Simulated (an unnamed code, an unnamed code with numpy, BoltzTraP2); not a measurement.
# Carriers in PbSe, part 3 of 3

Wanted: the gap, valleys, effective masses and constant-relaxation-time transport of PbSe.

unnamed code; DFT LDA, scalar-relativistic, plane waves, PAW.

So far, gap on the ground-state mesh (eV): step 2 (a first look on a coarse mesh) 1.11; step 3 (relaxing the structure) 0.816; step 5 (tighter thresholds) 0.811; step 6 (bands over the whole zone) 0.811.

### Step 10. Transport from the interpolated bands

Boltzmann transport with one relaxation time: doping only moves the chemical potential, and τ drops out of the Seebeck and Hall coefficients.

This step: DFT LDA, scalar-relativistic, plane waves, PAW (unnamed code with numpy post-processing).

This step gave:

```
hole density-of-states mass at 300 K     : 0.451 m_e, all valleys
electron density-of-states mass at 300 K : 0.156 m_e, all valleys; rough where light
gap used                                 : 0.552 eV
```

Rigid bands, constant relaxation time; rows that the mesh does not resolve are left out. Transport, by row, the first 40 of 43 rows:

```csv
T (K),"doping (cm^-3, + holes)",mu - E_VBM (eV),S x (uV/K),S y (uV/K),S z (uV/K),sigma/tau x (1/(Ω m s)),sigma/tau y (1/(Ω m s)),sigma/tau z (1/(Ω m s)),kappa_e/tau x (W/(m K s)),kappa_e/tau y (W/(m K s)),kappa_e/tau z (W/(m K s)),S² sigma/tau x (W/(m K² s)),S² sigma/tau y (W/(m K² s)),S² sigma/tau z (W/(m K² s)),"R_H, B along z (cm³/C)",Lorenz number (1e-8 V²/K²),conductivity mass (m_e),minority/majority carriers,mean S with tau ~ 1/DOS (uV/K)
300,-1.00e21,0.8975,-33.3,-49.5,-44.3,5.21e19,2.22e20,6.44e19,3.63e14,1.49e15,4.34e14,5.79e10,5.43e11,1.26e11,-0.00476,2.25,0.25,6.40e-18,-28.9
300,-3.00e20,0.7854,-65.7,-100.4,-74.8,2.50e19,7.34e19,2.54e19,1.68e14,4.84e14,1.84e14,1.08e11,7.40e11,1.42e11,-0.0137,2.25,0.205,1.60e-15,-29.7
300,-1.00e20,0.7197,-99.8,-165.2,-103.7,1.20e19,2.29e19,1.16e19,8.08e13,1.60e14,8.42e13,1.19e11,6.24e11,1.25e11,-0.0393,2.33,0.182,6.20e-14,-10.4
300,-3.00e19,0.6655,-138.9,-230.5,-138.4,4.96e18,5.98e18,4.84e18,3.71e13,5.70e13,3.76e13,9.57e10,3.18e11,9.27e10,-0.146,2.78,0.161,1.70e-12,-0.1
300,1.00e17,0.1119,669,658.4,664.2,2.64e16,1.87e15,2.51e16,1.44e11,1.19e10,1.39e11,1.18e10,8.10e8,1.11e10,56.3,1.85,0.158,6.20e-7,576.4
300,1.00e18,0.052,471.1,461.2,466.5,2.64e17,1.86e16,2.51e17,1.44e12,1.18e11,1.39e12,5.85e10,3.96e9,5.46e10,5.63,1.84,0.159,6.10e-9,380
300,3.00e18,0.0226,377.6,369,373.2,7.90e17,5.54e16,7.50e17,4.31e12,3.52e11,4.14e12,1.13e11,7.54e9,1.05e11,1.87,1.84,0.159,6.60e-10,289.7
300,1.00e19,-0.0117,277.2,272.7,273.8,2.62e18,1.80e17,2.48e18,1.43e13,1.15e12,1.36e13,2.02e11,1.34e10,1.86e11,0.56,1.83,0.16,5.20e-11,199.2
300,1.00e20,-0.1046,107.7,119.4,107.1,2.39e19,1.64e18,2.21e19,1.45e14,1.10e13,1.36e14,2.78e11,2.34e10,2.53e11,0.0551,2.04,0.177,1.40e-13,58.5
300,3.00e20,-0.1855,55.9,72.2,61.1,5.79e19,4.53e18,5.31e19,3.87e14,3.34e13,3.80e14,1.81e11,2.36e10,1.98e11,0.0174,2.31,0.219,2.10e-15,14
300,1.00e21,-0.3019,43.3,68.1,56.5,1.18e20,1.26e19,1.25e20,8.97e14,9.82e13,9.58e14,2.21e11,5.86e10,4.00e11,0.00399,2.55,0.331,7.00e-18,-32
600,-1.00e21,0.888,-68.7,-87.5,-81.1,5.01e19,2.13e20,6.18e19,6.60e14,2.46e15,7.93e14,2.37e11,1.63e12,4.07e11,-0.0047,2.01,0.26,1.40e-9,-51.6
600,-3.00e20,0.7588,-121.2,-166.6,-137,2.18e19,6.92e19,2.35e19,2.62e14,7.88e14,3.05e14,3.21e11,1.92e12,4.42e11,-0.0144,1.97,0.221,5.80e-8,-48.3
600,-1.00e20,0.6761,-178.6,-248.1,-190.8,9.35e18,2.28e19,9.60e18,1.14e14,2.76e14,1.32e14,2.98e11,1.40e12,3.49e11,-0.0417,2.08,0.203,8.60e-7,-51.1
600,-3.00e19,0.6008,-250.2,-340.5,-259,3.36e18,6.64e18,3.40e18,4.40e13,9.13e13,5.03e13,2.10e11,7.70e11,2.28e11,-0.142,2.31,0.189,1.20e-5,-100.5
600,-1.00e19,0.5385,-326.4,-427.2,-333.6,1.23e18,2.18e18,1.24e18,1.71e13,3.29e13,1.93e13,1.31e11,3.98e11,1.38e11,-0.436,2.49,0.182,1.20e-4,-175.2
600,-3.00e18,0.4739,-417.8,-526.2,-424.5,3.85e17,6.50e17,3.89e17,6.56e12,1.04e13,7.20e12,6.72e10,1.80e11,7.01e10,-1.47,2.83,0.178,0.0014,-270.4
600,-1.00e18,0.4169,-481.8,-617.1,-490,1.34e17,2.19e17,1.35e17,5.34e12,3.84e12,5.43e12,3.11e10,8.33e10,3.25e10,-4.28,4.99,0.176,0.013,-358.1
600,-1.00e17,0.3258,-58.3,-720.4,-85.5,3.90e16,3.90e16,3.83e16,1.25e13,2.38e12,1.24e13,1.33e8,2.02e10,2.80e8,-13.5,39.1,-,0.43,-394.9
600,1.00e17,0.2821,420.1,-609.6,404.1,4.75e16,1.90e16,4.54e16,1.04e13,3.88e12,1.05e13,8.38e9,7.06e9,7.42e9,-6.74,37,-,0.43,-138.8
600,1.00e18,0.1911,558.2,356.7,560.6,2.19e17,1.89e16,2.07e17,4.51e12,3.86e12,4.64e12,6.84e10,2.40e9,6.50e10,4.24,4.88,0.192,0.013,429.1
600,3.00e18,0.1345,474.8,467.5,478.1,6.45e17,4.86e16,6.08e17,7.70e12,2.09e12,7.97e12,1.45e11,1.06e10,1.39e11,1.79,2.27,0.195,0.0014,389.7
600,1.00e19,0.0707,373.6,393.6,377.2,2.13e18,1.58e17,2.01e18,2.34e13,2.72e12,2.42e13,2.97e11,2.45e10,2.85e11,0.553,1.96,0.197,1.30e-4,295
600,3.00e19,0.0095,282.4,306.6,286.7,6.26e18,4.67e17,5.89e18,6.95e13,7.00e12,7.20e13,4.99e11,4.39e10,4.84e11,0.184,1.96,0.201,1.30e-5,206.4
600,1.00e20,-0.0668,190,218.7,196.4,1.94e19,1.50e18,1.83e19,2.29e14,2.28e13,2.38e14,7.01e11,7.19e10,7.07e11,0.0542,2.08,0.215,8.80e-7,116
600,3.00e20,-0.1542,123.9,157.9,134.8,4.86e19,4.18e18,4.68e19,6.44e14,6.62e13,6.70e14,7.45e11,1.04e11,8.51e11,0.017,2.31,0.255,5.40e-8,43.5
600,1.00e21,-0.2727,88.7,120.1,100.3,1.09e20,1.20e19,1.16e20,1.61e15,1.76e14,1.62e15,8.58e11,1.72e11,1.17e12,0.00398,2.4,0.357,1.60e-9,-15.9
900,-1.00e21,0.8712,-105,-115.9,-117.7,4.83e19,2.02e20,6.01e19,9.77e14,3.08e15,1.21e15,5.33e11,2.71e12,8.32e11,-0.00462,1.89,0.273,1.50e-6,-68.3
900,-3.00e20,0.7195,-169,-207,-186,1.90e19,6.51e19,2.15e19,3.43e14,9.66e14,4.12e14,5.43e11,2.79e12,7.44e11,-0.0149,1.81,0.24,3.60e-5,-81.5
900,-1.00e20,0.6144,-239.8,-295.6,-256.3,7.45e18,2.19e19,8.10e18,1.40e14,3.35e14,1.66e14,4.28e11,1.91e12,5.32e11,-0.0438,1.9,0.226,4.20e-4,-116
900,-3.00e19,0.5131,-318.5,-395,-334.9,2.48e18,6.58e18,2.66e18,7.32e13,1.07e14,8.23e13,2.52e11,1.03e12,2.98e11,-0.144,2.49,0.218,0.0052,-188.1
900,-1.00e19,0.4284,-327.8,-481.7,-348.7,9.55e17,2.29e18,1.01e18,9.59e13,4.56e13,1.01e14,1.03e11,5.30e11,1.23e11,-0.383,6.32,-,0.044,-256.5
900,-3.00e18,0.3562,-103.3,-542.3,-134.3,5.43e17,9.25e17,5.61e17,1.50e14,3.68e13,1.58e14,5.80e9,2.72e11,1.01e10,-0.65,18.9,-,0.28,-260.2
900,-1.00e18,0.3243,86,-551.3,56.9,5.20e17,6.28e17,5.26e17,1.57e14,4.24e13,1.67e14,3.84e9,1.91e11,1.70e9,-0.632,24.3,-,0.64,-206.5
900,-1.00e17,0.3086,177.5,-546.3,152.4,5.39e17,5.23e17,5.42e17,1.52e14,4.71e13,1.63e14,1.70e10,1.56e11,1.26e10,-0.568,25.1,-,0.96,-160.7
900,1.00e17,0.3051,196.7,-544,172.6,5.47e17,5.03e17,5.48e17,1.50e14,4.83e13,1.61e14,2.11e10,1.49e11,1.63e10,-0.549,25,-,0.96,-148.6
900,1.00e18,0.2895,273.5,-527,254.9,5.93e17,4.24e17,5.90e17,1.40e14,5.45e13,1.51e14,4.44e10,1.18e11,3.83e10,-0.449,23.9,-,0.64,-87.8
900,3.00e18,0.2576,378.3,-447.9,370.8,7.65e17,3.13e17,7.52e17,1.14e14,6.96e13,1.24e14,1.09e11,6.28e10,1.03e11,-0.201,18.7,-,0.28,54.6
900,1.00e19,0.1856,422,-29.3,427.2,1.70e18,2.43e17,1.65e18,7.48e13,8.66e13,8.00e13,3.02e11,2.09e8,3.01e11,0.199,7.48,-,0.045,260.1
900,3.00e19,0.1013,356.5,301.9,364.6,4.71e18,4.40e17,4.58e18,9.96e13,5.37e13,1.02e14,5.99e11,4.01e10,6.09e11,0.156,2.91,0.262,0.0052,253.6
```

Mean of the diagonal. Table of Seebeck coefficient by p-type doping:

```csv
p-type doping (cm^-3),300 K (μV/K),600 K (μV/K),900 K (μV/K)
1.0e17,664,71.5,-58.2
1.0e18,466,492,0.4
3.0e18,373,473,100
1.0e19,275,381,273
3.0e19,-,292,341
1.0e20,111,202,277
3.0e20,63.1,139,205
1.0e21,56,103,144
```

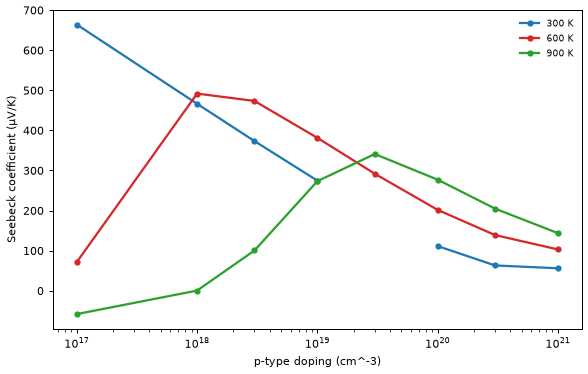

Seebeck coefficient against p-type doping.

The density of states has structure finer than the step of the table below, so its rows give means over 0.2 eV, whole bins alone (the curve runs from -1.5 to 2.04 eV). Peaks (eV: height): -1.30: 4.76, -0.76: 3.71, -0.48: 3.63, 1.66: 2.23.

Density of states against energy, zero at the valence-band maximum; means over each step:

```csv
energy (eV),density of states (states/eV/cell)
-1.4,4.41
-1.2,4.33
-1.0,2.99
-0.8,3.37
-0.6,2.99
-0.4,2.42
-0.2,0.415
0.0,0.0401
0.2,0
0.4,0
0.6,0.0198
0.8,0.514
1.0,0.936
1.2,1.17
1.4,1.65
1.6,2.03
1.8,1.94
```

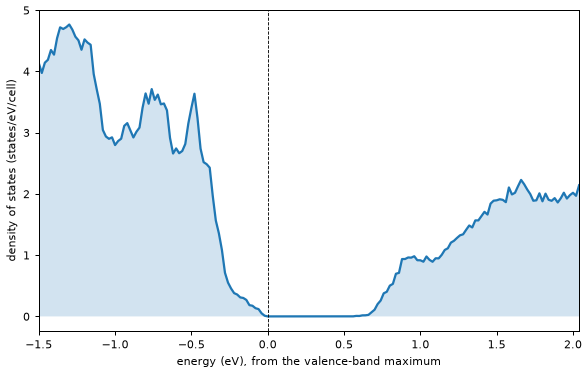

Density of states, plotted against energy.

The hot, lightly doped rows show conduction by both carriers. Its onset is set by the gap, which a semilocal level does not get right.

Settings: bands on 14×14×12 points, 2381 star functions (5 a point), sums on 88×88×77; no shift of the gap.

The thermal density-of-states mass of electrons, 0.16 mₑ, agrees with 0.16 mₑ from the curvature and the valley count.

### Step 11. The same bands in BoltzTraP2

BoltzTraP2 reads the same dense bands, as an independent check.

This step: DFT LDA, scalar-relativistic, plane waves, PAW; rigid bands, constant relaxation time (BoltzTraP2 26.3.1).

On the command line:

```bash
$ btp2 -vv -n 2 interpolate -m 5 -e -0.1 -E 0.1 boltztrap.boltztrap
$ btp2 -vv -n 2 integrate interpolation.bt2 300:1000:300
```

Numbers of over 12 decimals in the logs are rounded to 6 here.

Output:

```text
[... loader messages cut ...]
INFO    │ successfully loaded a VASP calculation
INFO    │ Fermi energy: 0.354928
INFO    │ Number of independent second-order linear response tensors: 3
INFO    │ Nvalence (before BANDANA) = 60.0
INFO    │ BANDANA output
INFO    │ 24 0.165209 0.295050 True
INFO    │ 25 0.166883 0.296989 True
INFO    │ 26 0.206188 0.305722 True
INFO    │ 27 0.206188 0.308160 True
INFO    │ 28 0.256825 0.340358 True
INFO    │ 29 0.261748 0.344178 True
INFO    │ 30 0.365678 0.495316 True
INFO    │ 31 0.378652 0.503842 True
INFO    │ 32 0.387285 0.555201 True
INFO    │ 33 0.418735 0.555201 True
INFO    │ 34 0.438757 0.566892 True
INFO    │ Nvalence (after BANDANA chops off low and high lying bands) = 12.0
INFO    │ there are 399 irreducible k points in the input
INFO    │ 1995 irreducible k points have been requested
INFO    │ 8 unique rotations
INFO    │ 15960 total k points in the sphere
INFO    │ 2248 irreducible k points have been generated
INFO    │ the interpolation took 0.21 s
INFO    │ about to save the results to <dir>
INFO    │ saving the results took 0.0744 s
INFO    │ successfully loaded a BT2 calculation
INFO    │ Fermi energy: 0.354928
INFO    │ sucessfully loaded interpolation.bt2
INFO    │ rebuilding the bands took 0.307 s
INFO    │ computing the DOS took 0.11 s
INFO    │ smoothing the DOS took 0.000373 s
INFO    │ Temperatures: [300. 600. 900.]
INFO    │ Fermi level from DFT: 0.354928
INFO    │ Refined Fermi level: 0.354765
INFO    │ Intrinsic chemical potential for each T: [0.35476463 0.35476463 0.35623086]
INFO    │ Chemical potentials: [0.19154288 0.19201736 0.19249184 0.19296632 0.19344081 0.19391529
INFO    │  ...
INFO    │ computing the FD moments took 0.119 s
INFO    │ trace output file: interpolation.trace
INFO    │ conductivity/seebeck output file: interpolation.condtens
INFO    │ Hall coefficient output file: interpolation.halltens
INFO    │ JSON output file: interpolation.btj
```

The job ended after 2.7 s (2 threads of AMD EPYC 9R45, shared host; peak memory 0.97 GiB; 3.1 s of CPU time).

Resolved: 1.6 or more steps of the interpolation mesh to the thermal or Fermi wavevector, and some 400 points in the thermal shell; interpolated between the rows of .condtens and .halltens to the stated doping. Transport, by row:

```csv
T (K),"doping (cm^-3, + holes)",mu - E_VBM (eV),S x (uV/K),S y (uV/K),S z (uV/K),sigma/tau x (1/(Ω m s)),sigma/tau y (1/(Ω m s)),sigma/tau z (1/(Ω m s)),kappa_e/tau x (W/(m K s)),kappa_e/tau y (W/(m K s)),kappa_e/tau z (W/(m K s)),"R_H xyz, B along z (cm³/C)",resolved by the mesh
300,-1.00e21,0.8971,-31.8,-49.2,-41,5.21e19,2.17e20,6.35e19,3.63e14,1.53e15,4.42e14,-0.00484,no
300,-3.00e20,0.7853,-64.8,-104,-80.8,2.41e19,7.30e19,2.59e19,1.73e14,4.77e14,1.70e14,-0.0142,no
300,-1.00e20,0.719,-86.9,-163.6,-97.5,1.28e19,2.26e19,1.09e19,7.99e13,1.59e14,9.41e13,-0.0389,no
300,-3.00e19,0.6651,-160.8,-232.6,-117.1,5.02e18,5.90e18,5.46e18,2.88e13,5.56e13,3.80e13,-0.14,no
300,-1.00e19,0.6209,-208.1,-268.7,-191.6,1.69e18,1.80e18,2.19e18,1.65e13,2.33e13,1.16e13,-0.507,no
300,-1.00e18,0.5402,-258.1,-368,-433.4,2.57e17,1.69e17,1.40e17,2.59e12,2.56e12,6.12e11,-6.72,no
300,1.00e18,0.0538,483.8,449.9,507.2,2.08e17,1.96e16,2.07e17,1.82e12,1.20e11,8.84e11,6.5,no
300,1.00e19,-0.0103,311.9,258.7,303.4,1.99e18,1.89e17,2.22e18,1.55e13,1.23e12,9.50e12,0.591,no
300,3.00e19,-0.0482,242.2,181.4,199.5,6.40e18,5.32e17,7.38e18,3.41e13,3.73e12,3.26e13,0.167,no
300,1.00e20,-0.1051,120.6,121.6,95,2.78e19,1.63e18,2.32e19,1.09e14,1.12e13,1.41e14,0.0475,no
300,3.00e20,-0.1841,29.9,72.2,63.6,5.79e19,4.56e18,5.12e19,3.98e14,3.23e13,3.85e14,0.0207,no
300,1.00e21,-0.3019,68,70.1,46.1,1.18e20,1.25e19,1.24e20,8.40e14,9.77e13,9.77e14,0.00336,no
600,-1.00e21,0.8878,-69.7,-87.6,-80.7,5.00e19,2.12e20,6.16e19,6.56e14,2.47e15,7.95e14,-0.00469,no
600,-3.00e20,0.7585,-119.9,-167,-137.8,2.17e19,6.90e19,2.34e19,2.67e14,7.83e14,3.03e14,-0.0145,no
600,-1.00e20,0.6757,-177.5,-248.8,-187.9,9.42e18,2.26e19,9.63e18,1.11e14,2.74e14,1.36e14,-0.0416,no
600,-3.00e19,0.6002,-254.6,-341.7,-258.7,3.31e18,6.58e18,3.44e18,4.19e13,9.02e13,4.81e13,-0.141,no
600,-1.00e19,0.5377,-328,-428.4,-342.5,1.20e18,2.15e18,1.22e18,1.74e13,3.27e13,1.68e13,-0.441,no
600,-1.00e18,0.4158,-475.7,-617.7,-504.8,1.34e17,2.15e17,1.28e17,5.54e12,3.85e12,5.16e12,-4.41,no
600,1.00e18,0.1918,569.3,350.7,565.2,2.11e17,1.92e16,2.03e17,4.30e12,3.88e12,4.46e12,4.07,no
600,1.00e19,0.0713,385.2,389.5,380.7,2.06e18,1.60e17,1.98e18,2.03e13,2.79e12,2.27e13,0.534,no
600,3.00e19,0.0099,291.9,303.7,287.9,6.19e18,4.70e17,5.90e18,6.00e13,7.20e12,6.92e13,0.176,no
600,1.00e20,-0.0665,190.3,218.2,194.5,2.01e19,1.50e18,1.85e19,2.09e14,2.29e13,2.38e14,0.0528,no
600,3.00e20,-0.1537,115.5,157.7,134.9,4.92e19,4.17e18,4.66e19,6.72e14,6.58e13,6.71e14,0.0179,no
600,1.00e21,-0.2725,94.3,120.3,98.9,1.08e20,1.19e19,1.16e20,1.58e15,1.76e14,1.64e15,0.00382,no
900,-1.00e21,0.871,-105.6,-115.9,-117.6,4.82e19,2.01e20,6.00e19,9.74e14,3.07e15,1.21e15,-0.00462,yes
900,-3.00e20,0.7191,-168.7,-207.3,-185.7,1.90e19,6.49e19,2.15e19,3.44e14,9.62e14,4.13e14,-0.0149,no
900,-1.00e20,0.614,-239.9,-296,-255.5,7.43e18,2.18e19,8.11e18,1.39e14,3.33e14,1.66e14,-0.0437,yes
900,-3.00e19,0.5126,-318.9,-395.5,-335.6,2.47e18,6.55e18,2.65e18,7.32e13,1.07e14,8.12e13,-0.144,yes
900,-1.00e19,0.4279,-325.8,-482.1,-348.9,9.53e17,2.27e18,1.01e18,9.67e13,4.56e13,1.01e14,-0.384,no
900,-1.00e18,0.3252,80.9,-550.4,51.3,5.22e17,6.36e17,5.28e17,1.57e14,4.24e13,1.67e14,-0.631,no
900,1.00e18,0.2887,277.1,-524.1,258.3,5.99e17,4.21e17,5.94e17,1.39e14,5.51e13,1.50e14,-0.442,no
900,1.00e19,0.186,423.8,-31.1,427.2,1.69e18,2.45e17,1.65e18,7.40e13,8.66e13,7.99e13,0.192,yes
900,3.00e19,0.1017,358.1,299.7,364.6,4.72e18,4.42e17,4.58e18,9.63e13,5.39e13,1.01e14,0.154,yes
900,1.00e20,0.0013,263.2,294,272.3,1.49e19,1.32e18,1.45e19,2.69e14,4.32e13,2.76e14,0.0513,yes
900,3.00e20,-0.1012,185.9,227.3,197.8,3.94e19,3.74e18,3.89e19,7.65e14,8.59e13,7.43e14,0.0165,no
900,1.00e21,-0.2336,131.7,163.5,136.6,9.77e19,1.11e19,1.03e20,1.98e15,2.22e14,1.85e15,0.00378,yes
```

Where its mesh resolves the carriers it lies within 1 µV/K of the own sums, in the mean over directions.

### Step 12. Summary of results

- gap: 0.552 eV, direct
- valence-band maximum: Γ–Σ0 at 0.73
- conduction-band minimum: Γ–Σ0 at 0.74
- electron masses (mₑ): 0.0756, 0.0958, 0.136
- electron valleys: 2
- hole masses (mₑ): 0.0786, 0.114, 0.719
- hole valleys: 2
- Seebeck coefficient at 300 K, p-type 1e19 cm⁻³ (x, y, z): 277, 273, 274 µV/K

What this shows: PbSe has a direct gap of 0.55 eV at this level, from Γ–Σ0 at 0.73 to Γ–Σ0 at 0.74, with conductivity masses of 0.097 mₑ (from the curvature) for electrons and 0.13 mₑ for holes. The conduction valley is anisotropic: its heaviest mass is 1.8 times its lightest. It turns non-parabolic quickly (1.3 per eV), so the mass rises with filling. A second conduction valley lies only 0.122 eV higher and fills at high doping or temperature. At 1e20 cm⁻³ and 300 K the power factor over τ is larger for electrons, by a factor of 1.6; equal relaxation times are assumed, which favours heavy bands. At low doping and high temperature, carriers excited across this gap cut the Seebeck coefficient and raise the Lorenz number. BoltzTraP2 and the finer own interpolation differ by 0 µV/K in the median over 7 shared points, 1 at most. Between 1e17 and 1e18 cm⁻³ the Seebeck coefficient of holes falls by 198 µV/K, the (k/e) ln 10 = 198 µV/K a decade of a non-degenerate gas. The Lorenz number goes from 1.85 there (1.86 for one parabolic band at constant τ) to 2.55 at 1e21 cm⁻³, near the degenerate limit of 2.44, in 1e-8 V²/K². Semilocal functionals usually give gaps that are too small, and light masses that are too light along with them. Spin–orbit coupling is left out, which can shift and split bands of the heavier elements. Principal masses come from a fit over all directions and scatter against single directions by up to about 15 % where the bands are not parabolic.

[Launcher and loader lines and one remark on files are left out of these logs.]

[Logs are printed without paths, hosts, clocks, repeated set-up lines and the standing remarks that a program may print on its own settings, such as how far it seeks lower states.]

[Hosts, paths, dates, database ids (printed as entryN), source tags and the programs' standing remarks are cut or masked in the printed files.]
